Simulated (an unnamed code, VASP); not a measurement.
# YSb in two plane-wave programs

One calculation is typed for both programs; each brings its own data sets and cutoff. How far apart do they land?

Program: the unnamed code. Level of theory: plane waves, with VASP 6.6.1 beside it; band structure at HSE06, spin-orbit coupling. Results are calculated unless marked as measured.

**1. The structure**

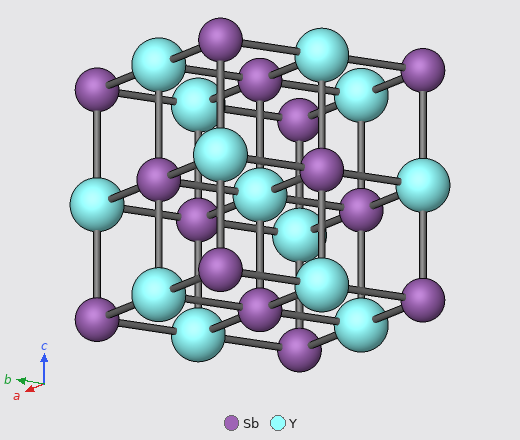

The cell as given, from a free direction (antimony purple, yttrium light teal). This picture shows the conventional cell, with its axes. Some periodic images of atoms are drawn too.

Coordinates:

```cif
data_structure
_symmetry_space_group_name_H-M 'Fm-3m'
_symmetry_Int_Tables_number 225
_cell_length_a 6.1645
_cell_length_b 6.1645
_cell_length_c 6.1645
_cell_angle_alpha 90.000
_cell_angle_beta 90.000
_cell_angle_gamma 90.000
_cell_volume 234.26
loop_
_atom_site_label
_atom_site_type_symbol
_atom_site_symmetry_multiplicity
_atom_site_Wyckoff_symbol
_atom_site_fract_x
_atom_site_fract_y
_atom_site_fract_z
_atom_site_occupancy
Sb1 Sb 4 a 0.00000 0.00000 0.00000 1
Y1 Y 4 b 0.50000 0.00000 0.00000 1
```

**2. The unnamed code: band structure, HSE06, spin-orbit coupling**

The unnamed code runs on its fully relativistic PAW (standard-fr) files.

Levels along a path test the potential and the projectors away from the mesh points.

File input.yaml:

```yaml
crystal:
  lattice:
    - [0.0, 3.08225, 3.08225]
    - [3.08225, 0.0, 3.08225]
    - [3.08225, 3.08225, 0.0]
  atoms:
    - { symbol: Sb, position: [0.0, 0.0, 0.0] }
    - { symbol: "Y", position: [0.5, 0.5, 0.5] }
hamiltonian:
  xc: { exchange: pbe, correlation: pbe, exx: { coeff: 0.25, omega: 0.2 } }
  pseudopotentials: { kind: paw_fr }
magnetization:
  noncollinear: true
  spin_orbit: true
kpoints:
  mp_grid: { grid: [4, 4, 4] }
  band_path:
    path:
      - [0.0, 0.0, 0.0]
      - [0.5, 0.0, 0.5]
      - [0.5, 0.22222, 0.72222]
      - [0.40278, 0.34722, 0.75]
      - [0.125, 0.125, 0.25]
      - [0.27778, 0.27778, 0.27778]
      - [0.55556, 0.38889, 0.55556]
      - [0.58333, 0.25, 0.66667]
      - [0.5, 0.30556, 0.69444]
      - [0.48611, 0.48611, 0.52778]
      - [0.625, 0.25, 0.625]
      - [0.5, 0.0, 0.5]
    npoints: 1
scf:
  occupations: { method: gaussian, width: 0.03 }
  n_extra_bands: 14
output:
  forces: true
  stress: true
  eigenvalues: true
```

The run is started by

```
dft run input.yaml --threads 4 --pin off --max-ram 9216MiB --backend cpu --events-out ev --progress --plain --runs-dir out
```

Numbers of over 12 decimals in the logs are rounded to 6 here.

The program printed:

```text
Warning: output.stress: scf.convergence.dr2_threshold = 1e-7 eV (the SCF's general default) is looser than the 2e-10 eV advised for a printed stress (1e-10 eV for each atom of the cell: 2). What an SCF threshold leaves in a stress goes as its square root, and in the free energy as the threshold itself, and one threshold admits the most on a small cell: [figures from the program's tests cut] Set scf.convergence.dr2_threshold to 2e-10 eV or tighter. The threshold is an SCF's pass mark: one that does not reach it within its budget of iterations ends unconverged, or closes short of it on a stop that the run arms, and scf.convergence.dr2_threshold's page says what that costs each kind of run
Warning: output.stress: scf.exx.energy_threshold = 1e-6 eV is looser than the 2e-8 eV advised for a stress under a hybrid functional (1e-8 eV for each atom of the cell: 2). Every SCF of the exchange loop can meet its threshold on dr2 while the loop round them stops early: no threshold on dr2 bounds what that leaves in the stress. Set scf.exx.energy_threshold to 2e-8 eV or tighter. The threshold is the loop's pass mark: a loop that does not reach it within its budget of cycles ends unconverged, and scf.exx.energy_threshold's page has the law
scf.n_extra_bands = 14 over 26 filled bands (N_el = 26.0): the run solves 40 bands
Engine: dft, aarch64-unknown-linux-gnu
Pseudopotentials: kind: paw_fr
Pseudopotential: Sb, paw_fr, valence charge 15, recommended cutoff 420 eV (normal), Sb.paw#standard-fr
Pseudopotential: Y, paw_fr, valence charge 11, recommended cutoff 420 eV (normal), Y.paw#standard-fr
Functional definition: unnamed
  parameter a_1 = 0.25
  parameter omega_1 = 0.2/angstrom
  exchange = pbe_x + (-a_1)*pbe_x_sr(omega_1) + a_1*exact_x_sr(omega_1)
  correlation = pbe_c
non-collinear run that drives no moment, with spin-orbit: no starting moment large enough to seed its density (crystal.atoms[].spin), no starting occupations that ask for one, no magnetisation constraint and no magnetic field, so the semilocal B_xc is pinned to zero
Crystal: 2 atoms, lattice volume = 58.564 Å³
Basis set: ecut = 420 eV, 1139 PW (Γ), exchange–correlation on 60×60×60 points (8 copies of the dense FFT grid, shifted against one another)
Bands: 40, of which v1, the nominal top of the filled ones, is band 26 counted from 1 (25 counted from 0)
Symmetry: 48 space group operations + 48 with time reversal
Magnetic group: BNS 225.117 (UNI 1619), of the structure as read, at distance tolerance 3.9e-5 Å
k-points: 8 of 64
Projection manifold: j_resolved (fully-relativistic pseudo-atomic orbitals)
Non-local potential: Sb, projectors of the file, l = 0: 2, l = 1: 4, l = 2: 4, l = 3: 4
Non-local potential: Y, projectors of the file, l = 0: 3, l = 1: 4, l = 2: 4, l = 3: 2
PAW form: soft (Blöchl's): semilocal exchange-correlation on the pseudo side does not see the compensation charge
PAW frozen core: Sb, regenerated for the run's functional, and the local potential with it (the file was generated under x = pbe(κ = 0.804, μ = 0.219515), c = pbe(β = 0.066725))
PAW frozen core: Y, regenerated for the run's functional, and the local potential with it (the file was generated under x = pbe(κ = 0.804, μ = 0.219515), c = pbe(β = 0.066725))
PAW one-centre angular grid: Sb, 590 points (default); XC on 160 Gauss nodes
PAW one-centre angular grid: Y, 590 points (default); XC on 64 Gauss nodes
Initial density: superposition of atomic densities (chi_scale 0.1, normalization cell, long waves kept (reshape's long-wave potential 0.00 eV rms))
Initial wavefunctions: pseudopotential atomic-orbital guess
Functional: x = pbe(κ = 0.804, μ = 0.219515), c = pbe(β = 0.066725), warm-up for x = pbe(κ = 0.804, μ = 0.219515) + 0.25 (exact − pbe) at short range (hse, ω = 0.2 Å⁻¹), c = pbe(β = 0.066725)
SCF iter   1: F=—  HF=-10338.712662 eV  |F-HF|=—  |Δ(HF+E_count)|=         —  Δρ=2.80e-2  dr2=5.03e-1  dr2_m=0.00e0 (ungated)  ethr=1.00e-1  |M|=0.00e0 ∫|m|=0.00e0 μB  |m|>n=0.0e0 m-floor=0.0e0 τ_xc=0.0e0  β_m=0.30  ⟨swp⟩=5.8  Hψ=1088  notcnv=0
preconditioner: auto → none  [insulator: Δε(μ)=0.279 eV  Ē_g=7.678 eV  σ=0.030 eV  W_gap=1.00  n_scr=14 (ndim 8)  ℏωp=13.7 eV  f_vac=0.000  D(μ)=0.00/eV (n_scr^D=0)]
SCF iter   2: F=—  HF=-10338.605871 eV  |F-HF|=—  |Δ(HF+E_count)|=   1.07e-1  Δρ=1.57e-2  dr2=1.01e-1  dr2_m=0.00e0 (ungated)  ethr=1.94e-3  |M|=0.00e0 ∫|m|=0.00e0 μB  |m|>n=0.0e0 m-floor=0.0e0 τ_xc=0.0e0  β_m=0.39  ⟨swp⟩=4.0  Hψ=884  notcnv=0  defer=2
SCF iter   3: F=—  HF=-10338.612685 eV  |F-HF|=—  |Δ(HF+E_count)|=   6.81e-3  Δρ=7.56e-3  dr2=2.03e-2  dr2_m=0.00e0 (ungated)  ethr=3.90e-4  |M|=0.00e0 ∫|m|=0.00e0 μB  |m|>n=0.0e0 m-floor=0.0e0 τ_xc=0.0e0  β_m=0.58  ⟨swp⟩=3.0  Hψ=674  notcnv=0
iter 4 solved again at ethr=1.67e-6 eV; its pass at ethr=7.82e-5 eV (dr2=4.35e-4 eV) is discarded
SCF iter   4: F=—  HF=-10338.621703 eV  |F-HF|=—  |Δ(HF+E_count)|=   9.02e-3  Δρ=9.46e-4  dr2=4.63e-4  dr2_m=0.00e0 (ungated)  ethr=1.67e-6  |M|=0.00e0 ∫|m|=0.00e0 μB  |m|>n=0.0e0 m-floor=0.0e0 τ_xc=0.0e0  β_m=0.62  ⟨swp⟩=4.4  Hψ=1438  notcnv=0  defer=4
[...]
Frozen-core exchange: fock
iter 1 solved again at ethr=1.19e-4 eV; its pass at ethr=1.00e-1 eV (dr2=3.08e-2 eV) is discarded
SCF iter   1: F=—  HF=-10339.588033 eV  |F-HF|=—  |Δ(HF+E_count)|=         —  Δρ=5.25e-3  dr2=3.64e-2  dr2_m=0.00e0 (ungated)  ethr=1.19e-4  |M|=0.00e0 ∫|m|=0.00e0 μB  |m|>n=0.0e0 m-floor=0.0e0 τ_xc=0.0e0  β_m=0.30  ⟨swp⟩=4.8  Hψ=1476  notcnv=0
preconditioner: auto → none  [insulator: Δε(μ)=0.271 eV  Ē_g=9.218 eV  σ=0.030 eV  W_gap=1.00  n_scr=14 (ndim 8)  ℏωp=13.7 eV  f_vac=0.000  D(μ)=0.00/eV (n_scr^D=0)]
SCF iter   2: F=—  HF=-10339.576561 eV  |F-HF|=—  |Δ(HF+E_count)|=   1.15e-2  Δρ=2.60e-3  dr2=5.96e-3  dr2_m=0.00e0 (ungated)  ethr=1.19e-4  |M|=0.00e0 ∫|m|=0.00e0 μB  |m|>n=0.0e0 m-floor=0.0e0 τ_xc=0.0e0  β_m=0.39  ⟨swp⟩=3.2  Hψ=740  notcnv=0  defer=2
SCF iter   3: F=—  HF=-10339.574827 eV  |F-HF|=—  |Δ(HF+E_count)|=   1.73e-3  Δρ=1.08e-3  dr2=8.77e-4  dr2_m=0.00e0 (ungated)  ethr=2.02e-5  |M|=0.00e0 ∫|m|=0.00e0 μB  |m|>n=0.0e0 m-floor=0.0e0 τ_xc=0.0e0  β_m=0.62  ⟨swp⟩=3.2  Hψ=782  notcnv=0  defer=2
SCF iter   4: F=—  HF=-10339.580062 eV  |F-HF|=—  |Δ(HF+E_count)|=   5.24e-3  Δρ=5.55e-4  dr2=2.96e-4  dr2_m=0.00e0 (ungated)  ethr=1.19e-6  |M|=0.00e0 ∫|m|=0.00e0 μB  |m|>n=0.0e0 m-floor=0.0e0 τ_xc=0.0e0  β_m=0.62  ⟨swp⟩=4.2  Hψ=870  notcnv=0
SCF iter   5: F=—  HF=-10339.579965 eV  |F-HF|=—  |Δ(HF+E_count)|=   9.76e-5  Δρ=4.82e-5  dr2=9.61e-6  dr2_m=0.00e0 (ungated)  ethr=1.08e-6  |M|=0.00e0 ∫|m|=0.00e0 μB  |m|>n=0.0e0 m-floor=0.0e0 τ_xc=0.0e0  β_m=0.64  ⟨swp⟩=3.0  Hψ=566  notcnv=0
SCF iter   6: F=-10339.580034 eV  HF=-10339.580037 eV  |F-HF|=2.59e-6  |Δ(HF+E_count)|=   7.17e-5  Δρ=6.88e-5  dr2=4.11e-6  dr2_m=0.00e0 (ungated)  ethr=3.52e-9  |M|=0.00e0 ∫|m|=0.00e0 μB  |m|>n=0.0e0 m-floor=0.0e0 τ_xc=0.0e0  ⟨swp⟩=4.9  Hψ=1010  notcnv=0  defer=4
SCF 2 stopped early in 6 iterations: F = -10339.580034 eV  dr2 = 4.11e-6
hybrid outer 1: dexx = +5.903e-3 eV, tail = 2.59e-5 eV
Projection manifold: j_resolved (fully-relativistic pseudo-atomic orbitals)
Exchange kernel: α = 0.2500, screened, ω = 0.2000 Å⁻¹, Wigner–Seitz truncation, v(0) = 1115.6682 eV·Å³, q-mesh 4×4×4, nearest image of the exchange supercell L = 17.44 Å, pair-density grid 18×18×18, without the augmentation charges, whose exchange is taken in its separable form by FFT convolution over the k-point mesh (sized by the pseudopotential files, 24×24×24 at the most), smooth part of the exact exchange by density-matrix convolution
Frozen-core exchange: fock
SCF iter   1: F=—  HF=-10339.580003 eV  |F-HF|=—  |Δ(HF+E_count)|=         —  Δρ=5.06e-5  dr2=1.89e-6  dr2_m=0.00e0 (ungated)  ethr=4.98e-7  |M|=0.00e0 ∫|m|=0.00e0 μB  |m|>n=0.0e0 m-floor=0.0e0 τ_xc=0.0e0  β_m=0.30  ⟨swp⟩=4.9  Hψ=738  notcnv=0
preconditioner: auto → none  [insulator: Δε(μ)=0.342 eV  Ē_g=9.122 eV  σ=0.030 eV  W_gap=1.00  n_scr=14 (ndim 8)  ℏωp=13.7 eV  f_vac=0.000  D(μ)=0.00/eV (n_scr^D=0)]
SCF iter   2: F=—  HF=-10339.580003 eV  |F-HF|=—  |Δ(HF+E_count)|=   5.26e-7  Δρ=3.28e-5  dr2=1.53e-7  dr2_m=0.00e0 (ungated)  ethr=6.06e-9  |M|=0.00e0 ∫|m|=0.00e0 μB  |m|>n=0.0e0 m-floor=0.0e0 τ_xc=0.0e0  β_m=0.57  ⟨swp⟩=3.2  Hψ=588  notcnv=0
SCF iter   3: F=—  HF=-10339.580003 eV  |F-HF|=—  |Δ(HF+E_count)|=   7.59e-8  Δρ=9.16e-6  dr2=1.89e-8  dr2_m=0.00e0 (ungated)  ethr=5.09e-10  |M|=0.00e0 ∫|m|=0.00e0 μB  |m|>n=0.0e0 m-floor=0.0e0 τ_xc=0.0e0  β_m=0.57  ⟨swp⟩=3.5  Hψ=644  notcnv=0  defer=4
SCF iter   4: F=-10339.580003 eV  HF=-10339.580003 eV  |F-HF|=8.35e-10  |Δ(HF+E_count)|=   4.23e-9  Δρ=2.26e-6  dr2=1.40e-9  dr2_m=0.00e0 (ungated)  ethr=5.65e-11  |M|=0.00e0 ∫|m|=0.00e0 μB  |m|>n=0.0e0 m-floor=0.0e0 τ_xc=0.0e0  ⟨swp⟩=3.4  Hψ=772  notcnv=0  defer=2
SCF 3 converged in 4 iterations: F = -10339.580003 eV  dr2 = 1.40e-9
  Residual-converged pass: ⟨swp⟩=2.6  Hψ=526  notcnv=0  max |occ|·‖R‖ = 2.4e-6 eV (tolerance 2.4e-6 eV)  dr2=1.38e-9  dr2_m=0.00e0 (ungated)  dr2_onsite=2.07e-10  max |Δocc| = 3.7e-23
hybrid outer 2: dexx = +1.887e-7 eV, tail = 7.50e-9 eV, Δε = 2.35e-3 eV (about 6.65e-5 eV left of the loop's levels)
NSCF: frozen V_eff on 12 k-points
hybrid SCF converged: 2 outer / 10 inner (+7 warm-up), last move |dexx| = 1.89e-7 eV, tail = 7.50e-9 eV
Magnetization: |M| = 0.0000 μB,  M = (+0.0000, +0.0000, +0.0000) μB
Absolute magnetization: 0.0000 μB (∫|m|)
  site 0: m = (+0.0000, +0.0000, +0.0000) μB, |m| = 0.0000 μB  (R = 1.27 Å)
  site 1: m = (+0.0000, +0.0000, +0.0000) μB, |m| = 0.0000 μB  (R = 1.27 Å)
Free energy (F): -10339.580003 eV
Frozen-core exchange: fock
Harris-Foulkes:  -10339.580003 eV  (|F-HF|=8.35e-10)
Internal energy: -10339.580003 eV  (E = F + TS)
E sigma→0 (E₀):  -10339.580003 eV
Fermi energy:    10.002026 eV
--- Per-component energies (eV) ---
  E_band       = -316.530354
  E_kinetic    = 512.767184
  E_local      = -2199.539125  (includes V_loc(G=0)·N_el)
  E_nonlocal   = 412.551701
  E_hartree    = 928.076562
  E_xc         = -250.496076
  E_vxc        = -236.786658  (∫ρ·V_xc dr)
  E_exx        = -68.130327  (= α·E_x^exact, valence–valence)
  E_paw        = -7401.666008  (= ΣΔE_a)
  E_vpaw       = -525.415696  (= ΣTr[D̂ρ^β])
  E_aug_tail   = 0.000001  (compensation charges beyond the density's cutoff)
  E_ewald      = -2272.798895
  E_core_change = -0.345019  (= ΣΔE_core)
  E_smearing   = -0.000000  (= −TS)
  E_closure    = -0.000000  (closes the sum)
  Σ components = -10339.580003   (vs F -10339.580003, Δ=-1.82e-12)
--- Forces (eV/Å), atoms counted from 1 ---
  atom   1  Sb    -0.00000000     0.00000000    -0.00000000
  atom   2  Y      0.00000000    -0.00000000     0.00000000
  max |Σ_I F_I| component: 3.89e-29 eV/Å
--- Stress (GPa, compression-positive) ---
        0.710722      -0.000000       0.000000
       -0.000000       0.710722       0.000000
       -0.000000      -0.000000       0.710722
  P = ⅓ Tr σ = 0.7107 GPa (7.107 kbar)
--- Band table (eV; the first three rows and the last of 8) ---
  k-point 0: bands = [... 22 lower, 11.0548, 11.0548, 11.0548, 11.0548, 11.6359, 11.6359, 11.6359, 11.6359, ... 10 higher]
  k-point 1: bands = [... 22 lower, 8.6770, 8.6770, 8.9751, 8.9751, 12.4079, 12.4079, 12.4994, 12.4994, ... 10 higher]
  k-point 2: bands = [... 22 lower, 7.7904, 7.7904, 8.0822, 8.0822, 13.7456, 13.7456, 13.7781, 13.7781, ... 10 higher]
  k-point 7: bands = [... 22 lower, 7.2477, 7.2477, 7.5042, 7.5042, 12.9408, 12.9408, 13.0452, 13.0452, ... 10 higher]
```

It took 1.7 min on 4 threads of Arm Neoverse V2, shared host; peak memory 1.3 GiB; 6.1 min of CPU time.

Reading the cycles: dr2 is the Hartree energy of the density residual (eV), the measure of convergence; HF is the Harris–Foulkes estimate of the energy, which meets the free energy F at convergence.

(Continued in part 2 of 2.)

[Lines on the potential files, build, host, timing and source positions are cut from VASP's logs without a mark.]

[Logs are printed without paths, hosts, clocks, repeated set-up lines and the standing remarks that a program may print on its own settings, such as how far it seeks lower states.]

[Hosts, paths, dates, database ids (printed as entryN), source tags and the programs' standing remarks are cut or masked in the printed files.]
